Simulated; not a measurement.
# MgF2 (P4_2/mnm):Li_i (void), thermodynamic levels from a 72-atom cell

Aim: at which Fermi levels does Li_i (void) in MgF2 (P4_2/mnm) change its charge? The model is a cell of 72 host atoms with 1 Li put in.

Calculated with an electronic-structure code; place-levels on PBEsol runs: charge-transition levels and formation energies with image-charge correction and potential alignment at the atomic sites; PAW set soft_1.

## Step 1: Starting point

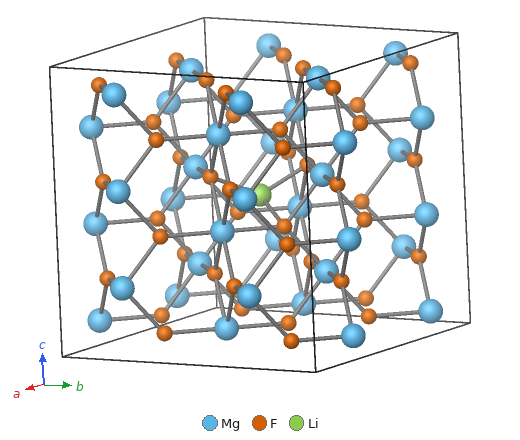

The cell as given, slightly off an axis (magnesium blue, fluorine orange, lithium green). Some periodic images of atoms are drawn too.

The cell holds 73 atoms: 24 Mg, 48 F and 1 Li. Cell: a = 9.279 Å, b = 9.279 Å, c = 9.191 Å, α = 90.0°, β = 90.0°, γ = 90.0°. It derives from MgF2 (space group P4_2/mnm). Nearest the centre at fractional (0.000, 0.250, 0.250): Li73 at 0.00 Å, F6 at 1.84 Å, F45 at 1.84 Å, F40 at 1.84 Å, F11 at 1.84 Å, Mg26 at 2.44 Å, Mg8 at 2.44 Å, Mg37 at 2.44 Å.

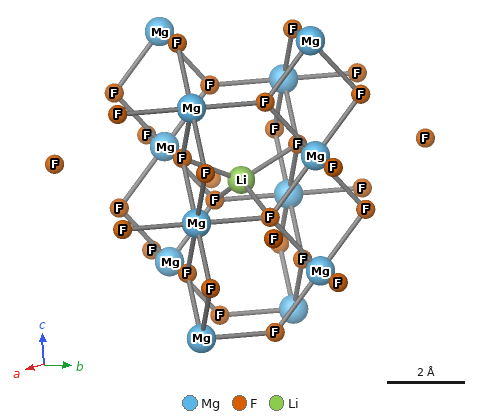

The atoms within 5 Å of the centre. Bonds to atoms that aren't drawn are left out.

Screening for the image-charge correction: ε∞ = (2.03, 2.03, 2.06), ε0 = (5.73, 5.73, 4.84), from a response run on this crystal (DFPT, PBEsol) at that run's own cell.

The cell's shortest repeat is 9.2 Å.

## Step 2: The runs of each charge state

A transition level is the Fermi level at which two charge states cost the same, so each charge needs its own total energy, at its own relaxed structure.

Random displacements of about 0.05 Å break the site symmetry at the start, so that the relaxation can reach a distorted minimum if there is one. Forces are taken at one point at (¼, ¼, ¼). The cell holds 1 electron fewer than the neutral one, with a uniform background that keeps it neutral on the whole.

The sampling was tested on the host first: at the k-points planned (1x1x1 shifted 0.25 0.25 0.25) its energy lies 0.000 eV an atom from the dense-mesh value, under the bound of 0.02 eV set for this test; that bounds the host's error, not the defect's.

One state's input; the others differ in charge, spin, start and seed, and in occupations where the table says so.

The input, qp1.relax/input.yaml:

```yaml
crystal:
  lattice:
    - [9.27873723, 0.0, 0.0]
    - [0.0, 9.27873723, 0.0]
    - [0.0, 0.0, 9.19092355]
  atoms:
    - { symbol: Mg, position: [0.25, 0.25, 0.16666667] }
    - { symbol: Mg, position: [0.0, 0.0, 0.0] }
[... 2 atom lines left out ...]
    - { symbol: F, position: [0.15173131, 0.15173131, 0.0] }
    - { symbol: F, position: [0.09826869, 0.40173131, 0.16666667] }
    - { symbol: Mg, position: [0.25, 0.25, 0.5] }
    - { symbol: Mg, position: [0.0, 0.0, 0.33333333] }
    - { symbol: F, position: [0.34826869, 0.34826869, 0.33333333] }
[... 1 atom line left out ...]
    - { symbol: F, position: [0.15173131, 0.15173131, 0.33333333] }
    - { symbol: F, position: [0.09826869, 0.40173131, 0.5] }
[... 7 atom lines left out ...]
    - { symbol: Mg, position: [0.0, 0.5, 0.0] }
[... 5 atom lines left out ...]
    - { symbol: Mg, position: [0.0, 0.5, 0.33333333] }
[... 10 atom lines left out ...]
    - { symbol: Mg, position: [0.75, 0.25, 0.16666667] }
[... 1 atom line left out ...]
    - { symbol: F, position: [0.84826869, 0.34826869, 0.0] }
    - { symbol: F, position: [0.90173131, 0.09826869, 0.16666667] }
[... 2 atom lines left out ...]
    - { symbol: Mg, position: [0.75, 0.25, 0.5] }
[... 1 atom line left out ...]
    - { symbol: F, position: [0.84826869, 0.34826869, 0.33333333] }
    - { symbol: F, position: [0.90173131, 0.09826869, 0.5] }
    - { symbol: F, position: [0.65173131, 0.15173131, 0.33333333] }
[... 10 atom lines left out ...]
    - { symbol: F, position: [0.90173131, 0.59826869, 0.16666667] }
[... 14 atom lines left out ...]
    - { symbol: Li, position: [0.0, 0.25, 0.25] }
  host:
    repeats: [2, 2, 3]
    atoms:
      - { symbol: Mg, position: [0.5, 0.5, 0.5] }
      - { symbol: Mg, position: [0.0, 0.0, 0.0] }
      - { symbol: F, position: [0.69653738, 0.69653738, 0.0] }
      - { symbol: F, position: [0.80346262, 0.19653738, 0.5] }
      - { symbol: F, position: [0.30346262, 0.30346262, 0.0] }
      - { symbol: F, position: [0.19653738, 0.80346262, 0.5] }
total_charge: 1
basis:
  ecutwfc: 420
  xc_grid: 2
hamiltonian:
  xc: pbesol
  pseudopotentials: { kind: paw, paw: { folder: soft_1 }, xc_functional: pbe }
kpoints:
  mp_grid: { grid: [1, 1, 1], shift: [0.25, 0.25, 0.25] }
scf:
  occupations: { method: fixed }
  max_iter: 100
output:
  forces: true
  charged_corrections:
    epsilon: [2.03, 2.03, 2.06]
    static_epsilon: [5.73, 5.73, 4.84]
    defect_position: [0.0, 0.25, 0.25]
relax:
  f_tol: 0.02
  max_steps: 80
  random_displacement: { amplitude: 0.05, seed: 8358 }
checkpoint:
  write: "../qp1.relax.run"
  compress: false
  write_wavefunctions: true
  write_every: 100000
```

Run with:

```
dft run input.yaml --threads 4 --pin off --max-ram 7536MiB --backend cpu --events-out ev --progress --plain --runs-dir out
```

The relaxed structure is kept and the sampling changed to a 2×2×2 shifted mesh.

The run of this state that the levels use, under PBEsol:

The input, qp1.point/input.yaml:

```yaml
crystal:
  checkpoint: "../qp1.relax.run"
  host: checkpoint
total_charge: 1
basis:
  ecutwfc: 420
  xc_grid: 2
hamiltonian:
  xc: pbesol
  pseudopotentials: { kind: paw, paw: { folder: soft_1 }, xc_functional: pbe }
kpoints:
  mp_grid: { grid: [2, 2, 2], shift: [0.5, 0.5, 0.5] }
scf:
  occupations: { method: fermi_dirac, width: 0.01 }
  max_iter: 100
output:
  forces: true
  eigenvalues: true
  charged_corrections:
    epsilon: [2.03, 2.03, 2.06]
    static_epsilon: [5.73, 5.73, 4.84]
    defect_position: [0.0, 0.25, 0.25]
  eigenstates: { localisation: true }
  populations: true
  band_densities: [{ bands: [v1, v1] }, { bands: [c1, c1] }]
  write_density: true
  write_potential: true
  volumetric_format: npy
  elf: true
checkpoint:
  read: "../qp1.relax.run"
  write: "../qp1.point.run"
  compress: false
  write_wavefunctions: false
  write_every: 100000
```

Relaxations under PBEsol at one point at (¼, ¼, ¼); times on 4 threads of Arm Neoverse V1, shared host:

```tsv
charge	moment (μB)	occupations	outcome	steps	largest displacement against the far atoms (Å)	time
0	1	fixed	converged	9	0.77	3.7 min
+1	0	fixed	converged	10	0.77	2.1 min
```

Single points under PBEsol at a 2×2×2 shifted mesh; times on 4 threads of Arm Neoverse V1, shared host:

```tsv
charge	moment (μB)	occupations	outcome	time
0	1	fermi-dirac	converged	3.1 min
+1	0	fermi-dirac	converged	83 s
```

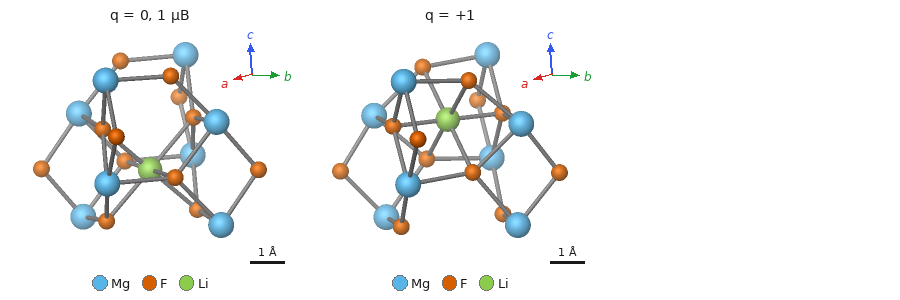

The structures near the centre after relaxation with PBEsol, by charge.

Distances (Å) from Li73 to the nearest atoms after relaxation with PBEsol:

```tsv
charge	moment (μB)	1.	2.	3.	4.	5.	6.
0	1	F 1.80	F 1.80	F 2.05	F 2.05	F 2.06	F 2.06
+1	0	F 1.79	F 1.79	F 2.06	F 2.06	F 2.06	F 2.06
```

## Step 3: Placing the levels, PBEsol

A charged cell interacts with its images and the background, and its potential has another zero than the host's. place-levels removes the first by a point-charge model, screened by the static dielectric constant since the ions have relaxed around the charge, and the second by comparing potentials at atoms far from the defect.

The host is a run of the defect-free crystal in the same cutoffs, grids and k-points, so that basis and sampling errors cancel in part in the differences. Its band edges come from a run of the primitive cell that searches the zone for them. The host is run in a cell of 18 atoms on a matching mesh. Chemical potentials are energies per atom of Li (bcc), run with the same functional and cutoff.

The input, levels.point.yaml:

```yaml
host:
  run: host.point.run
  levels_from: { run: edges.point.run }
states: [q0_M1.point.run, qp1.point.run]
geometry_from:
  q0_M1.point.run: q0_M1.relax.run
  qp1.point.run: qp1.relax.run
  host.point.run: host.relax.run
chemical_potentials:
  Li:
    energy: -202.997011
    dataset: <sha256 of the dataset>
epsilon: [2.03, 2.03, 2.06]
static_epsilon: [5.73, 5.73, 4.84]
vertical:
  - { from: qp1.point.run, to: qp1.point_neutral.run }
```

Run with:

```
dft place-levels levels.point.yaml -- --threads 4 --pin off --max-ram 7536MiB
```

Numbers of over 12 decimals in the logs are rounded to 6 here.

The program printed:

```text
[... repeated set-up lines and file paths are left out, and long positions are rounded to six places ...]
(+1/0) 6.935 eV above the valence edge (+7.024 eV without the band-filling correction), in the conduction band
formation energy of charge +1: -5.079 eV with the Fermi level at the valence edge
formation energy of charge 0: +1.856 eV with the Fermi level at the valence edge
vertical +1 to 0: no energy, since no alignment is typed
  the change from vertical[0].from (qp1.point.run) to vertical[0].to (qp1.point_neutral.run): by its potential at epsilon [2.03, 2.03, 2.06] it stands at 0.001 0.249 0.335, with an rms radius of about 6.5 Å (3.4 4.0 3.7 Å across the planes of the cell's [...]
  edges by pbesol of host.levels_from (edges.point.run), its mesh sampled to repeats of 27.57 Å (the valence edge +0.099 eV and the conduction edge -0.585 eV from those of the host's own run), gap 6.887 eV; the host is sampled to repeats of 26.12 Å
  the defect's cells are sampled to repeats of 26.12 Å, like sampling
  charge +1: -84641.0526 eV with its correction of +0.470 eV, at epsilon [5.73, 5.73, 4.84], aligned at sites: +0.0631 eV, mean over 36 atomic sites at or beyond 4.60 Å from the defect at [0.0000, 0.2500, 0.2500], with -0.000000 for the charge's moments and [...]
  charge 0: +0.000 eV for its dipole among its images, +0.004 omitted
  of states[1] (qp1.point.run): it parts from the run at its places by a charge that spreads by about 4 Å along one vector (1.6 Å or more is wide), by its potential at epsilon [2.03, 2.03, 2.06], taken for that of held ions (one typed too small widens it), [...]
  of states[0] (q0_M1.point.run): a band-filling correction moves a carrier to the host's band edge, which changes its energy by -0.089 eV; its displacements don't fall off away from the defect: farther atoms stand 0.034 Å off the host's places. [...]
  of vertical[0].from (qp1.point.run): its displacements don't fall off away from the defect: farther atoms stand 0.033 Å off the host's places. [...]
  of vertical[0].to (qp1.point_neutral.run): its displacements don't fall off away from the defect: farther atoms stand 0.033 Å off the host's places. [...]
```

Elapsed: 0.26 s, on 4 threads of Arm Neoverse V1, shared host.

Levels between the charges placed, in eV above the valence top:

```tsv
	gap (eV)	(+1/0)
PBEsol	6.89	6.93
```

Corrections by state:

```tsv
charge	moment (μB)	image terms and alignment (eV)	band filling (eV)	ε used	over the lowest of its charge, as the program ranks them, band filling apart (eV)
+1	0.0	0.470	-	principal values (4.84, 5.73, 5.73)	0.000
0	1.0	0.000	-0.089	-	0.000
```

The charged structures listed were also run neutral, and place-levels reads from each pair, by the potential or the spins, how wide the charge is by which they differ; that can be the carrier of either run.

```tsv
charge	rms radius (Å)	spread where it is widest against the cell (Å)	wide from (Å)	reading
+1	6.5	3.97	1.61	wide
```

The neutral runs of these pairs need not share the spin of the lowest neutral state, and very wide values only mean spread over the cell.

From the program's caveats on the states, each cut to its opening words:

- charge +1: it parts from the run at its places by a charge that spreads by about 4 Å along one vector (1.6 Å or more is wide), by its potential at epsilon [2.03, 2.03, [...]
- charge +1: its displacements don't fall off away from the defect: farther atoms stand 0.033 Å off the host's places
- charge 0 (1 μB): a band-filling correction moves a carrier to the host's band edge, which changes its energy by -0.089 eV
- charge 0 (1 μB): its displacements don't fall off away from the defect: farther atoms stand 0.034 Å off the host's places
- charge 0 (1 μB): flagged: stability check not made

The host's formation energy from the elements is -3.531 eV per atom; it sets how far the chemical potentials can move.

Limit set by the element alone; other compounds of these elements are not counted. Chemical potentials from the elements' reference states: F 0.00 eV, Mg -10.59 eV, Li 0.00 eV. Formation energy by charge state (F-rich; gap 6.89 eV):

```tsv
charge	at valence top (eV)	at conduction bottom (eV)	correction included (eV)
+1	-5.08	1.81	0.47
0	1.86	1.86	-0.09
```

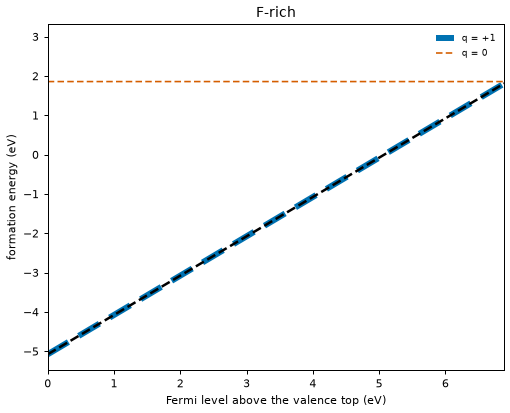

Formation energy against Fermi level; the thick line follows the lowest charge state.

Limit set by the element alone; other compounds of these elements are not counted. Chemical potentials from the elements' reference states: Mg 0.00 eV, F -5.30 eV, Li 0.00 eV. Formation energy by charge state (Mg-rich; gap 6.89 eV):

```tsv
charge	at valence top (eV)	at conduction bottom (eV)	correction included (eV)
+1	-5.08	1.81	0.47
0	1.86	1.86	-0.09
```

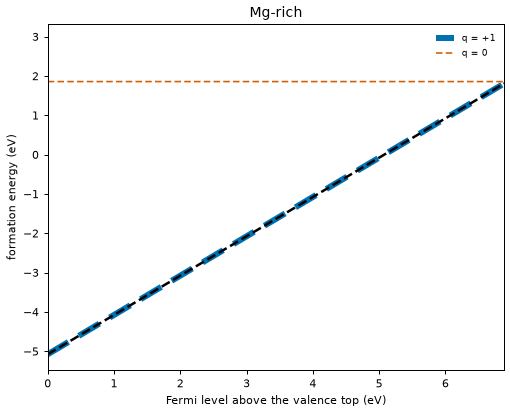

Formation energy against Fermi level; the thick line follows the lowest charge state.

Charge transition levels, in eV, zero at the valence-band top of the host:

```tsv
	conduction bottom	valence top
Li_i (void)	6.89	0.00
```

```tsv
	level	energy (eV)
Li_i (void)	(+1/0)	6.93
```

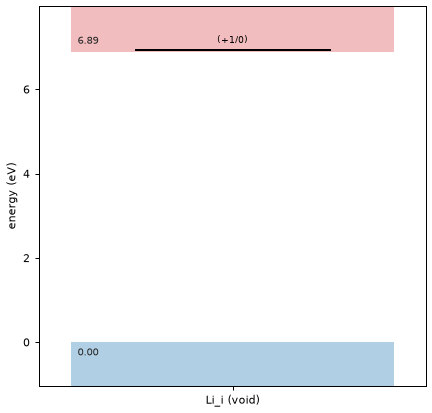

Charge transition levels. Shaded: valence and conduction bands.

## Step 4: The same at the relaxations' own k-points

The relaxations' own energies give the levels at their sampling, for comparison.

The input, levels.relax_mesh.yaml:

```yaml
host:
  run: host.relax.run
  levels_from: { run: edges.relax.run }
states: [q0_M1.relax.run, qp1.relax.run]
chemical_potentials:
  Li:
    energy: -202.997011
    dataset: <sha256 of the dataset>
```

Run with:

```
dft place-levels levels.relax_mesh.yaml -- --threads 4 --pin off --max-ram 7536MiB
```

The program printed:

```text
[...]
formation energy of charge +1: -5.079 eV with the Fermi level at the valence edge
formation energy of charge 0: +1.857 eV with the Fermi level at the valence edge
  edges by pbesol of host.levels_from (edges.relax.run), its mesh sampled to repeats of 27.57 Å (the valence edge +0.099 eV and the conduction edge -0.585 eV from those of the host's own run), gap 6.887 eV; the host is sampled to repeats of 13.06 Å
[... the lines on each state left out ...]
```

Elapsed: 0.12 s, on 4 threads.

Levels between neighbouring charges, in eV above the valence top:

```tsv
	gap (eV)	(+1/0)
one point at (¼, ¼, ¼)	6.89	6.94
a 2×2×2 shifted mesh	6.89	6.93
```

Going from one point at (¼, ¼, ¼) to a 2×2×2 shifted mesh moves formation energies against the elements by up to 0.00 eV; band-filling terms, which differ between samplings, are in these energies.

## Step 5: What came out

```
gap of the host                                                          : 6.89 eV (PBEsol)
level (plus 1/0)                                                         : 6.93 eV above the valence top, past the conduction bottom (7.02 eV above the valence top without the band-filling term)
lowest of the charges placed, just above the valence top (0.02 eV)       : +1
lowest of the charges placed, just below the conduction bottom (0.02 eV) : +1
lowest formation energy at mid-gap of the charges run, F-rich            : -1.63 eV
lowest formation energy at mid-gap of the charges run, Mg-rich           : -1.63 eV
```

Of the charges placed (0 and +1), +1 is the lowest from 0.02 eV above the valence top to 0.02 eV below the conduction bottom, a gap of 6.89 eV. Charges above +1 and below 0 were not placed, so these runs say nothing of levels that involve them. States placed: +1 at 0 μB; 0 at 1 μB. Other spin states or structures, where not listed, weren't placed. The program finds carriers beyond a band edge of the host and adds a band-filling term at charge 0 (-0.09 eV); steps to such a charge show no bound level, and a defect level inside a band would be read the same way. Li is taken at its element; compounds, which aren't counted here, bound the chemical potentials and would shift these formation energies. Going from one point at (¼, ¼, ¼) to a 2×2×2 shifted mesh moves formation energies against the elements by up to 0.00 eV; band-filling terms, which differ between samplings, are in these energies. Keep in mind: PBEsol makes the gap too small and tends to spread out bound carriers; where a gas molecule sets a chemical potential or the host's formation energy, its binding is uncorrected.

[Logs are printed without paths, hosts, clocks, repeated set-up lines and the standing remarks that a program may print on its own settings, such as how far it seeks lower states.]

[Hosts, paths, dates, database ids (printed as entryN), source tags and the programs' standing remarks are cut or masked in the printed files.]

[Where a table of states has a column of steps, it counts the stored structures, which are thinned; the runs took as many ionic steps or more.]

[A defect's name tells the site on which it was built; relaxed atoms can leave that site.]

[For some hosts the program warned that the k-mesh of the response run may be too coarse for force constants and the static dielectric constant; such warnings are not shown here.]
